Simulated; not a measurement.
# AlH (triplet): correlated methods under varied settings at distance Al1–H2 = 2.567 Å

Aim: run AlH (triplet) at one geometry under a spread of methods and options, and see what each costs and gives.

Computed with an electronic-structure code, Gaussian basis. Level: the settings change from run to run.

17 further runs of the same task are left out: 4 for a known fault of the program, 10 that didn't finish, 3 set aside as unsound or not needed.

**1. The geometry**

The geometry derives from a PBE0/def2-TZVP stationary point (not a proven minimum). One bond is set to the value named and the two fragments are kept rigid.

2 atoms, charge 0, spin multiplicity 3.

Atoms are counted from 1 here; the program's logs count them from 0.

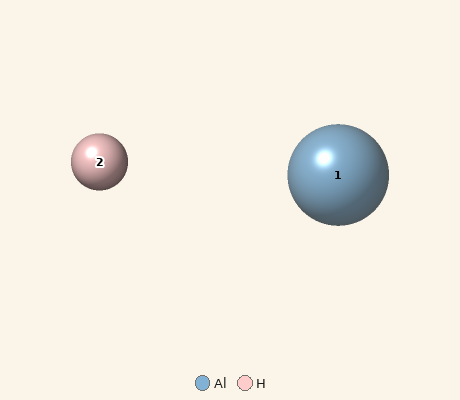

The geometry (aluminium light blue, hydrogen pink); atoms are numbered from 1 in the order of the file.

**2. CCSDT(Q) on UHF/6-31G***

Input file in.yaml:

```yaml
crystal:
  periodic: [false, false, false]
  atoms:
    - {symbol: Al, position_ang: [0.000000, 0.000000, 0.000000]}
    - {symbol: H, position_ang: [0.000000, 0.000000, 2.567000]}
basis:
  gaussian: {orbitals: "6-31G*"}
magnetization: {spin_polarized: true, initial_magnetization: 2}
correlation: {method: ccsdt_q, electrons: valence}
```

Launch:

```
dft run in.yaml --threads 1 --pin off --events-out ev --progress --plain --max-ram 2393MiB
```

What it wrote:

```text
Functional definition: HF
  name "HF"
  cite "Fock, Z. Phys. 61, 126 (1930) doi:10.1007/BF01340294"
  parent pbe
  exchange = exact_x
  correlation = 0
322 factors; integrals over basis functions are off by at most 7.9e-8 eV
mean field evaluation 1: about -6594.3587 eV, gradient 4.3e0 eV
mean field evaluation 2: about -6594.3596 eV, gradient 4.3e0 eV
mean field evaluation 4: about -6594.8463 eV, gradient 3.5e-1 eV
mean field evaluation 8: about -6594.8511 eV, gradient 7.2e-3 eV
mean field evaluation 16: about -6594.8477 eV, gradient 1.6e-1 eV
mean field evaluation 32: about -6594.5803 eV, gradient 1.7e0 eV
mean field evaluation 64: about -6594.8511 eV, gradient 4.3e-3 eV
mean field evaluation 96: about -6594.8511 eV, gradient 9.1e-4 eV
mean field evaluation 128: about -6591.1309 eV, gradient 7.0e-2 eV
mean field evaluation 160: about -6594.8508 eV, gradient 1.0e-1 eV
mean field -6594.85114663 eV, -242.3563094881 hartree, gradient 2.1e-6 eV, S^2 2.052406; 10 other end points of the search recorded, 0 dependent functions left out
determinant -6594.85114663 eV, -242.3563094881 hartree, with singles and doubles -6596.05778978 eV, -242.4006528059 hartree
determinant -6593.94615247 eV, -242.3230515660 hartree, with singles and doubles -6595.19869106 eV, -242.3690815101 hartree
determinant -6592.58323164 eV, -242.2729651492 hartree, with singles and doubles -6592.87388718 eV, -242.2836465434 hartree
5 core orbitals not correlated: weight in the atoms' cores, before any rotation towards them, 1.000 or more for the frozen orbitals, at most 0.000 for the correlated occupied ones
reference -6594.85114663 eV, -242.3563094881 hartree; 3, 1 occupied and 13, 15 virtual orbitals, 322 factors
second order -0.77189011 eV of doubles, -0.00000000 eV of singles
cycle   1  -1.01368746 eV  change   -2.4e-1 eV  update   6.1e-2
cycle   2  -1.19732109 eV  change   -1.8e-1 eV  update   3.3e-2
cycle   3  -1.22386000 eV  change   -2.7e-2 eV  update   1.3e-2
cycle   4  -1.23350140 eV  change   -9.6e-3 eV  update   6.0e-3
cycle   5  -1.23158982 eV  change    1.9e-3 eV  update   4.0e-3
cycle   6  -1.23866406 eV  change   -7.1e-3 eV  update   2.7e-3
cycle   7  -1.23909948 eV  change   -4.4e-4 eV  update   1.2e-3
cycle   8  -1.23855437 eV  change    5.5e-4 eV  update   5.2e-4
cycle   9  -1.23910644 eV  change   -5.5e-4 eV  update   2.5e-4
cycle  10  -1.23895010 eV  change    1.6e-4 eV  update   1.1e-4
cycle  11  -1.23896870 eV  change   -1.9e-5 eV  update   3.0e-5
cycle  12  -1.23897445 eV  change   -5.8e-6 eV  update   9.3e-6
cycle  13  -1.23897650 eV  change   -2.1e-6 eV  update   2.6e-6
cycle  14  -1.23897616 eV  change    3.4e-7 eV  update   1.0e-6
cycle  15  -1.23897626 eV  change   -1.1e-7 eV  update   3.5e-7
perturbative correction -0.00012766 eV, -0.0000046916 hartree
Total energy: -6596.09025056 eV, -242.4018457176 hartree
```

It took 1.1 s on 1 thread of Arm Neoverse V1, shared host.

From the report: ⟨S²⟩ of the determinant 2.052 (pure triplet: 2.00); correlation -1.2391 eV; T1 0.027; largest double amplitude 0.12.

**3. CISD/cc-pVQZ**

Input file in.yaml:

```yaml
crystal:
  periodic: [false, false, false]
  atoms:
    - {symbol: Al, position_ang: [0.000000, 0.000000, 0.000000]}
    - {symbol: H, position_ang: [0.000000, 0.000000, 2.567000]}
basis:
  gaussian: {orbitals: cc-pVQZ}
magnetization: {spin_polarized: false, initial_magnetization: 2}
correlation: {active_space: {ras: {orbitals: [1, 2, 81], electrons: 4, max_holes: 2, max_particles: 2}, fixed_orbitals: true}}
```

Same command.

What it wrote:

```text
Functional definition: HF
  name "HF"
  cite "Fock, Z. Phys. 61, 126 (1930) doi:10.1007/BF01340294"
  parent pbe
  exchange = exact_x
  correlation = 0
518 factors; integrals over basis functions are off by at most 7.9e-4 eV
mean field evaluation 1: about -6594.5794 eV, gradient 4.5e0 eV
mean field evaluation 2: about -6594.5805 eV, gradient 4.5e0 eV
mean field evaluation 4: about -6595.3623 eV, gradient 1.0e0 eV
mean field evaluation 8: about -6595.3779 eV, gradient 2.8e-3 eV
mean field evaluation 16: about -6592.5908 eV, gradient 1.1e1 eV
mean field evaluation 32: about -6595.0063 eV, gradient 2.4e0 eV
mean field evaluation 64: about -6595.3702 eV, gradient 2.8e-1 eV
mean field evaluation 96: about -6594.6315 eV, gradient 9.0e-4 eV
mean field -6595.37790028 eV, -242.3756673276 hartree, gradient 1.0e-6 eV, S^2 2.000000; 10 other end points of the search recorded, 0 dependent functions left out
reference -6595.37790028 eV, -242.3756673276 hartree; 8, 6 occupied and 81, 83 virtual orbitals, 518 factors
state -6597.06839740 eV, -242.4377919510 hartree
Total energy: -6597.06839740 eV, -242.4377919510 hartree
```

Wall time 4.5 s (1 thread of Arm Neoverse V1, shared host).

From the report: 21,320 determinants.

**4. NEVPT2(2,4)/cc-pVDZ**

Input file in.yaml:

```yaml
crystal:
  periodic: [false, false, false]
  atoms:
    - {symbol: Al, position_ang: [0.000000, 0.000000, 0.000000]}
    - {symbol: H, position_ang: [0.000000, 0.000000, 2.567000]}
basis:
  gaussian: {orbitals: cc-pVDZ}
magnetization: {spin_polarized: false, initial_magnetization: 2}
hamiltonian: {pseudopotentials: {relativity: none}}
correlation: {method: sc_nevpt2, electrons: valence, active_space: {window: {electrons: 2, orbitals: 4}}}
accuracy: high
output: {forces: true}
```

Launched as before.

What it wrote, shortened:

```text
Functional definition: HF
  name "HF"
  cite "Fock, Z. Phys. 61, 126 (1930) doi:10.1007/BF01340294"
  parent pbe
[...]
408 factors; integrals over basis functions are off by at most 3.4e-9 eV
[...]
mean field -6595.17725827 eV, -242.3682938696 hartree, gradient 2.8e-8 eV, S^2 2.000000; 11 other end points of the search recorded, 0 dependent functions left out
reference -6595.17725827 eV, -242.3682938696 hartree; 8, 6 occupied and 15, 17 virtual orbitals, 408 factors
state -6595.18812249 eV, -242.3686931223 hartree
state -6595.18812249 eV, -242.3686931223 hartree; corrected -6596.14053206 eV, -242.4036935287 hartree
[...]
Total energy: -6596.14053206 eV, -242.4036935287 hartree
Atom 0 at     0.000000     0.000000     0.000000 Å, force    -0.000000    -0.000000     0.209742 eV/Å
Atom 1 at     0.000000     0.000000     2.567000 Å, force     0.000000    -0.000000    -0.209742 eV/Å
Dipole moment:    -0.000000     0.000000     0.013634 e Å
```

Run time: 1.1 s. Hardware: 1 thread of Arm Neoverse V1, shared host.

From the report: 8 determinants; active occupations 1.00, 1.00, 0.00, 0.00.

**5. MP2 on ROHF/6-31G***

Input file in.yaml:

```yaml
crystal:
  periodic: [false, false, false]
  atoms:
    - {symbol: Al, position_ang: [0.000000, 0.000000, 0.000000]}
    - {symbol: H, position_ang: [0.000000, 0.000000, 2.567000]}
basis:
  gaussian: {orbitals: "6-31G*", fitting: {mean_field: def2-universal-jkfit}}
magnetization: {spin_polarized: false, initial_magnetization: 2}
correlation: {method: mp2, electrons: outside_noble_gas}
accuracy: high
output: {forces: true}
```

Same command.

What it wrote, shortened:

```text
Functional definition: HF
  name "HF"
  cite "Fock, Z. Phys. 61, 126 (1930) doi:10.1007/BF01340294"
  parent pbe
[...]
146 factors; integrals over basis functions are off by at most 1.5e-1 eV
[...]
mean field -6594.73035733 eV, -242.3518705629 hartree, gradient 1.6e-8 eV, S^2 2.000000; 10 other end points of the search recorded, 0 dependent functions left out
[...]
5 core orbitals not correlated: weight in the atoms' cores, before any rotation towards them, 1.000 or more for the frozen orbitals, at most 0.000 for the correlated occupied ones
reference -6594.73035733 eV, -242.3518705629 hartree; 3, 1 occupied and 13, 15 virtual orbitals, 146 factors
second order -0.83616253 eV of doubles, -0.05163198 eV of singles
[...]
Total energy: -6595.61815184 eV, -242.3844964096 hartree
Atom 0 at     0.000000     0.000000     0.000000 Å, force    -0.000000    -0.000000     0.067506 eV/Å
Atom 1 at     0.000000     0.000000     2.567000 Å, force     0.000000     0.000000    -0.067506 eV/Å
Dipole moment:    -0.000000    -0.000000     0.021500 e Å
```

Wall time 0.24 s (1 thread of Arm Neoverse V1, shared host).

**6. CCSD/def2-SVPD**

Input file in.yaml:

```yaml
crystal:
  periodic: [false, false, false]
  atoms:
    - {symbol: Al, position_ang: [0.000000, 0.000000, 0.000000]}
    - {symbol: H, position_ang: [0.000000, 0.000000, 2.567000]}
basis:
  gaussian: {orbitals: def2-SVPD}
magnetization: {spin_polarized: false, initial_magnetization: 2}
hamiltonian: {xc: {name: PBE0}}
correlation: {method: ccsd, electrons: valence}
output: {forces: true}
```

The command is unchanged.

What it wrote, shortened:

```text
Functional definition: PBE0
  name "PBE0"
  cite "Adamo & Barone, J. Chem. Phys. 110, 6158 (1999) doi:10.1063/1.478522"
  cite "Perdew, Burke & Ernzerhof, Phys. Rev. Lett. 77, 3865 (1996) doi:10.1103/PhysRevLett.77.3865"
  parent pbe
[...]
291 factors; integrals over basis functions are off by at most 5.4e-4 eV
[...]
mean field -6603.39255519 eV, -242.6702004632 hartree, gradient 4.3e-6 eV, S^2 2.000000; 4 other end points of the search recorded, 0 dependent functions left out
[...]
5 core orbitals not correlated: weight in the atoms' cores, before any rotation towards them, 1.000 or more for the frozen orbitals, at most 0.000 for the correlated occupied ones
reference -6592.80019761 eV, -242.2809385017 hartree; 3, 1 occupied and 24, 26 virtual orbitals, 291 factors
second order -1.01542128 eV of doubles, -0.13779428 eV of singles
cycle   1  -1.43766580 eV  change   -2.8e-1 eV  update   6.2e-2
[...]
cycle  15  -1.60434246 eV  change    3.1e-7 eV  update   2.7e-7
[...]
Total energy: -6594.40454008 eV, -242.3398969999 hartree
Atom 0 at     0.000000     0.000000     0.000000 Å, force     0.000000    -0.000000     0.410570 eV/Å
Atom 1 at     0.000000     0.000000     2.567000 Å, force    -0.000000     0.000000    -0.410570 eV/Å
Dipole moment:    -0.000000     0.000000    -0.037908 e Å
```

Wall time 1.7 s (1 thread of Arm Neoverse V1, shared host).

From the report: correlation -1.6043 eV; T1 0.035; largest double amplitude 0.10. The orbitals are Kohn-Sham ones, so correlation energy and T1 don't compare with those on Hartree-Fock orbitals.

**7. The runs in one table**

```
                            level         correlated  functions  energy (eV)    time
           CCSDT(Q) on UHF/6-31G*            valence         21   -6596.0903   1.1 s
                     CISD/cc-pVQZ            valence         89   -6597.0684   4.5 s
              NEVPT2(2,4)/cc-pVDZ            valence         23   -6596.1405   1.1 s
               MP2 on ROHF/6-31G*  outside noble gas         21   -6595.6182  0.24 s
CCSD/def2-SVPD (on PBE0 orbitals)            valence         32   -6594.4045   1.7 s
```

**8. Results**

| quantity | value |
| --- | --- |
| runs | 5 |
| quickest | MP2 on ROHF/6-31G*, 0.24 s |
| slowest | CISD/cc-pVQZ, 4.5 s |

**Reading.** Total energies in different bases, with other cores or another treatment of relativity can't be set against each other. CISD/cc-pVQZ took 19 times as long as MP2 on ROHF/6-31G*; the jobs differ in more than the method.
